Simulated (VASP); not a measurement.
# Which native defect does NbSi2 form most easily?, part 2 of 7

Aim: formation energies of the vacancies and antisites of NbSi2, in the two limits of its composition. The start is a cell from a database of measured crystal structures.

VASP 6.6.1, plane waves and PAW; the level of theory is named at each step.

So far. Step 2 (Relaxing the host crystal): The run ended after 5 ionic steps, 0.088 eV below its first step, once forces and stress met EDIFFG = -0.03.

**3. The supercell without the defect**

Level of this step: LDA; plane waves and PAW (Nb_pv, Si) (VASP).

System of this step: NbSi2. It takes space group P6_222 (No. 180, hexagonal). Conventional cell: a = 4.749 Å, b = 4.749 Å, c = 6.560 Å, α = 90.00°, β = 90.00°, γ = 120.00°. Nearest to Nb lie 10 Si at 2.60 to 2.80 Å. Si has 5 Si at 2.55 to 2.80 Å and 5 Nb at 2.60 to 2.80 Å nearest. Nearest to Si lie 5 Si at 2.55 to 2.80 Å and 5 Nb at 2.60 to 2.80 Å. Farther neighbours are not listed.

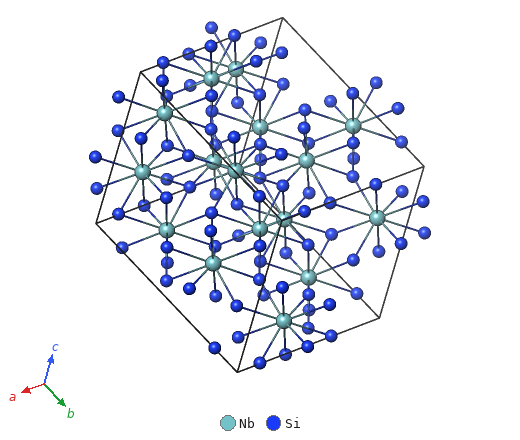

The cell of this step (niobium teal, silicon blue). Bonds to atoms that aren't drawn are left out. Some periodic images of atoms are drawn too.

The same cell, mesh and cutoff without the defect give the energy to subtract and, in a gapped host, the band edges to count from, so that most errors cancel.

File INCAR:

```
SYSTEM = NbSi2
PREC = Normal
ENCUT = 300
EDIFF = 1E-05
NELM = 120
ISMEAR = 1
SIGMA = 0.2
LREAL = Auto
ALGO = Fast
GGA = CA
NBANDS = 144
LASPH = .TRUE.
LORBIT = 11
LWAVE = .FALSE.
LCHARG = .FALSE.
KPAR = 4
NCORE = 2
```

File POSCAR:

```
NbSi2
1.0
   -7.1237943943      4.1129246112      6.5598623299
    7.1237943943     -4.1129246112      6.5598623299
    2.3745981315      4.1129246112     -6.5598623299
Nb Si
12 24
Direct
    0.3333333334      0.0833333334      0.2500000000
    0.8333333334      0.5833333334      0.2500000000
    0.8333333334      0.0833333334      0.7500000000
    0.3333333334      0.5833333334      0.7500000000
    0.6666666666      0.6666666666      0.5000000000
    0.1666666666      0.1666666667      0.5000000000
    0.1666666666      0.6666666666      0.0000000000
    0.6666666666      0.1666666667      0.0000000000
    0.2500000000      0.5000000000      0.2500000000
    0.7500000000      0.0000000000      0.2500000000
    0.7500000000      0.5000000000      0.7500000000
    0.2500000000      0.0000000000      0.7500000000
    0.1630141399      0.2426949465      0.2390424197
    0.6630141399      0.7426949465      0.2390424197
    0.6630141399      0.2426949465      0.7390424197
    0.1630141399      0.7426949465      0.7390424197
    0.8369858601      0.4963474732      0.5000000000
    0.3369858601      0.9963474732      0.5000000000
    0.3369858601      0.4963474732      0.0000000000
    0.8369858601      0.9963474732      0.0000000000
    0.5906383869      0.6703191935      0.7609575803
    0.0906383869      0.1703191935      0.7609575803
    0.0906383869      0.6703191935      0.2609575803
    0.5906383869      0.1703191935      0.2609575803
    0.5036525268      0.4239717202      0.7609575803
    0.0036525268      0.9239717202      0.7609575803
    0.0036525268      0.4239717202      0.2609575803
    0.5036525268      0.9239717202      0.2609575803
    0.4963474732      0.8369858601      0.5000000000
    0.9963474732      0.3369858601      0.5000000000
    0.9963474732      0.8369858601      0.0000000000
    0.4963474732      0.3369858601      0.0000000000
    0.4093616132      0.3296808066      0.2390424197
    0.9093616132      0.8296808066      0.2390424197
    0.9093616132      0.3296808066      0.7390424197
    0.4093616132      0.8296808066      0.7390424197
```

File KPOINTS:

```
Automatic mesh
0
Gamma
5 5 5
0 0 0
```

PAW data sets: Nb_pv and Si (LDA family, release 64).

Run with:

```sh
> mpirun -np 8 vasp_std
```

What it wrote:

```text
[banner, memory and clock lines left out]
running    8 mpi-ranks, on    1 nodes
 distrk:  each k-point on    2 cores,    4 groups
 distr:  one band on    2 cores,    1 groups

 POSCAR found type information on POSCAR NbSi
 POSCAR found :  2 types and      36 ions
 LDA part: xc-table for (Slater(with rela. corr.)+CA(PZ))
 , standard interpolation
 POSCAR, INCAR and KPOINTS ok, starting setup
 FFT: planning ... GRIDC
 FFT: planning ... GRID_SOFT
 FFT: planning ... GRID
 WAVECAR not read
 entering main loop
       N       E                     dE             d eps       ncg     rms          rms(c)
DAV:   1     0.153538585017E+04    0.15354E+04   -0.75988E+04  7904   0.103E+03
DAV:   2    -0.136681383166E+03   -0.16721E+04   -0.16132E+04  7856   0.433E+02
DAV:   3    -0.300905031492E+03   -0.16422E+03   -0.15487E+03 10632   0.100E+02
DAV:   4    -0.309759387958E+03   -0.88544E+01   -0.86816E+01 10384   0.251E+01
DAV:   5    -0.310013288461E+03   -0.25390E+00   -0.25229E+00 10672   0.445E+00    0.883E+01
RMM:   6    -0.300268357123E+03    0.97449E+01   -0.40113E+01 10469   0.162E+01    0.306E+01
RMM:   7    -0.300075405246E+03    0.19295E+00   -0.11394E+01 11501   0.621E+00    0.144E+01
RMM:   8    -0.299629500689E+03    0.44590E+00   -0.11618E+00  9789   0.314E+00    0.732E+00
RMM:   9    -0.299657260361E+03   -0.27760E-01   -0.25891E-01 10517   0.154E+00    0.126E+00
RMM:  10    -0.299653956143E+03    0.33042E-02   -0.69369E-02 10903   0.718E-01    0.141E+00
RMM:  11    -0.299654705900E+03   -0.74976E-03   -0.23294E-02 10882   0.326E-01    0.180E-01
RMM:  12    -0.299654549171E+03    0.15673E-03   -0.44065E-03 11060   0.161E-01    0.178E-01
RMM:  13    -0.299654494777E+03    0.54395E-04   -0.89607E-04 11108   0.741E-02    0.481E-02
RMM:  14    -0.299654490273E+03    0.45034E-05   -0.34129E-04 11108   0.384E-02    0.218E-02
RMM:  15    -0.299654494664E+03   -0.43904E-05   -0.99470E-05  8231   0.203E-02
   1 F= -.29965449E+03 E0= -.29965162E+03  d E =-.863555E-02
```

Run time: 89 s. Hardware: 8 MPI ranks of Intel Xeon 6975P-C (Granite Rapids), shared host; peak memory 2.9 GiB; 10 min of CPU time.

Parts of OUTCAR (step 3):

```text
  LATTYP: Found a face centered orthorhombic cell.
 ALAT       =     9.4983925258
 B/A-ratio  =     1.3812573679
 C/A-ratio  =     1.7320508076

 Subroutine GETGRP returns: Found  4 space group operations
 (whereof  2 operations were pure point group operations)

The static configuration has the point symmetry C_2 .
 The point group associated with its full space group is D_2 .

 Found     27 irreducible k-points:

   k-points           NKPTS =     27   k-points in BZ     NKDIM =     27   number of bands    NBANDS=    144

   dimension x,y,z NGX =    48 NGY =   48 NGZ =   36
   dimension x,y,z NGXF=    96 NGYF=   96 NGZF=   72

   ENCUT  =  300.0 eV  22.05 Ry    4.70 a.u.  14.86 14.86 11.44*2*pi/ulx,y,z

   NELECT =     228.0000    total number of electrons

 E-fermi :   9.0669

 k-point     1 :       0.0000    0.0000    0.0000
  band No.  band energies     occupation
    ...
    112       8.4159      2.00004
    113       8.8454      2.06597
    114       8.8454      2.06597
    115       8.9064      1.98127
    116       9.1135      0.61730
    117       9.8262     -0.00000
    118       9.8484     -0.00000
    119      10.3374     -0.00000
    120      10.5299     -0.00000
    121      10.5300     -0.00000
    ...

 k-point     2 :       0.2000    0.0000    0.0000
  band No.  band energies     occupation
    ...
    112       8.4697      2.00020
    113       8.8314      2.07019
    114       8.8884      2.02018
    115       8.9560      1.79726
    116       9.1002      0.72234
    117       9.6914     -0.00009
    118       9.8838     -0.00000
    119      10.0946     -0.00000
    120      10.2965     -0.00000
    121      10.5265     -0.00000
    ...

  Total        0.2768720      0.2100237     -3.3423338     -0.0578923      0.0000000     -0.0000000
  in kB        0.8654939      0.6565282    -10.4480400     -0.1809696      0.0000000     -0.0000000
  external PRESSURE =      -2.9753393 kB  Pullay stress =       0.0000000 kB

  energy-cutoff  :      300.00
  volume of cell :      512.54
      direct lattice vectors                 reciprocal lattice vectors
    -7.123794394  4.112924611  6.559862330     0.000000000  0.121567995  0.076221112
     7.123794394 -4.112924611  6.559862330     0.105280972  0.060783998  0.076221112
     2.374598131  4.112924611 -6.559862330     0.105280972  0.182351993  0.000000000

 POSITION                                       TOTAL-FORCE (eV/Angst)
 -----------------------------------------------------------------------------------
     -1.18730      2.05646      1.09331        -0.000000     -0.000000     -0.000254
     -1.18730      2.05646      7.65317        -0.000000     -0.000000     -0.000254
     -3.56190      6.16939      1.09331        -0.000000     -0.000000     -0.000254
      3.56190      2.05646      1.09331        -0.000000     -0.000000     -0.000254
      1.18730      2.05646      5.46655        -0.000000     -0.000000     -0.000000
      1.18730      2.05646     -1.09331        -0.000000     -0.000000     -0.000000
      3.56190     -2.05646      5.46655        -0.000000     -0.000000     -0.000000
     -3.56190      2.05646      5.46655        -0.000000     -0.000000     -0.000000
      2.37460      0.00000      3.27993        -0.000000     -0.000000      0.000254
     -4.74920      4.11292      3.27993        -0.000000     -0.000000      0.000254
      0.00000      4.11292      3.27993        -0.000000     -0.000000      0.000254
      0.00000      4.11292     -3.27993        -0.000000     -0.000000      0.000254
      1.13526      0.65544      1.09331         0.011670      0.010001      0.000854
      1.13526      0.65544      7.65317         0.011670      0.010001      0.000854
     -1.23934      4.76837      1.09331         0.011670      0.010001      0.000854
      5.88446      0.65544      1.09331         0.011670      0.010001      0.000854
     -1.23934      3.45748      5.46655         0.009066     -0.005234     -0.000000
      5.88446     -0.65544      5.46655         0.009066     -0.005234     -0.000000
      1.13526     -0.65544      5.46655         0.009066     -0.005234     -0.000000
      1.13526     -0.65544     12.02641         0.009066     -0.005234     -0.000000
      2.37460      2.80204      3.27993        -0.002826     -0.015107     -0.000854
      2.37460      2.80204     -3.27993        -0.002826     -0.015107     -0.000854
      4.74920     -1.31088      3.27993        -0.002826     -0.015107     -0.000854
     -2.37460      2.80204      3.27993        -0.002826     -0.015107     -0.000854
      1.23934      3.45748      1.09331        -0.011670     -0.010001      0.000854
      8.36313     -0.65544      1.09331        -0.011670     -0.010001      0.000854
      3.61394     -0.65544      1.09331        -0.011670     -0.010001      0.000854
      3.61394     -0.65544      7.65317        -0.011670     -0.010001      0.000854
      3.61394      0.65544      5.46655        -0.009066      0.005234     -0.000000
     -3.50986      4.76837      5.46655        -0.009066      0.005234     -0.000000
     -1.13526      0.65544     12.02641        -0.009066      0.005234     -0.000000
     -1.13526      0.65544      5.46655        -0.009066      0.005234     -0.000000
     -0.00000      1.31088      3.27993         0.002826      0.015107     -0.000854
     -0.00000      1.31088      9.83979         0.002826      0.015107     -0.000854
     -2.37460      5.42381      3.27993         0.002826      0.015107     -0.000854
      4.74920      1.31088      3.27993         0.002826      0.015107     -0.000854
 -----------------------------------------------------------------------------------
    total drift:                               -0.000009      0.000005      0.000001

  FREE ENERGIE OF THE ION-ELECTRON SYSTEM (eV)
  ---------------------------------------------------
  free  energy   TOTEN  =      -299.6544946636 eV

  energy  without entropy=     -299.6458591090  energy(sigma->0) =     -299.65161615

 total charge
# of ion       s       p       d       tot
------------------------------------------
    1        0.344   6.410   3.348  10.101
    2        0.344   6.410   3.348  10.101
    3        0.344   6.410   3.348  10.101
    4        0.344   6.410   3.348  10.101
    5        0.344   6.410   3.348  10.101
    6        0.344   6.410   3.348  10.101
    7        0.344   6.410   3.348  10.101
    8        0.344   6.410   3.348  10.101
    9        0.344   6.410   3.348  10.101
   10        0.344   6.410   3.348  10.101
   11        0.344   6.410   3.348  10.101
   12        0.344   6.410   3.348  10.101
   13        0.766   0.895   0.000   1.662
   14        0.766   0.895   0.000   1.662
   15        0.766   0.895   0.000   1.662
   16        0.766   0.895   0.000   1.662
   17        0.766   0.895   0.000   1.662
   18        0.766   0.895   0.000   1.662
   19        0.766   0.895   0.000   1.662
   20        0.766   0.895   0.000   1.662
   21        0.766   0.895   0.000   1.662
   22        0.766   0.895   0.000   1.662
   23        0.766   0.895   0.000   1.662
   24        0.766   0.895   0.000   1.662
   25        0.766   0.895   0.000   1.662
   26        0.766   0.895   0.000   1.662
   27        0.766   0.895   0.000   1.662
   28        0.766   0.895   0.000   1.662
   29        0.766   0.895   0.000   1.662
   30        0.766   0.895   0.000   1.662
   31        0.766   0.895   0.000   1.662
   32        0.766   0.895   0.000   1.662
   33        0.766   0.895   0.000   1.662
   34        0.766   0.895   0.000   1.662
   35        0.766   0.895   0.000   1.662
   36        0.766   0.895   0.000   1.662
--------------------------------------------------
tot         22.517  98.412  40.172 161.101

[... 7 further parts left out ...]
```

This step gave:

```yaml
electronic_steps: 15
electrons: 228
free_energy_toten: -299.6545 eV
energy_at_zero_smearing: -299.6516 eV
fermi_energy: 9.067 eV
```

The host is treated as a metal, as its relaxation found a gap under 0.3 eV or none, and only the neutral defect is run.

(Continued in part 3 of 7.)

[Lines on the potential files, build, host, timing and source positions are cut from VASP's logs without a mark.]

[Logs are printed without paths, hosts, clocks, repeated set-up lines and the standing remarks that a program may print on its own settings, such as how far it seeks lower states.]

[Hosts, paths, dates, database ids (printed as entryN), source tags and the programs' standing remarks are cut or masked in the printed files.]

[Runs that stopped without an error message from VASP are left out.]

[In band tables of VASP the shares of atoms and orbitals are scaled to a sum of 1 inside the atoms' spheres.]
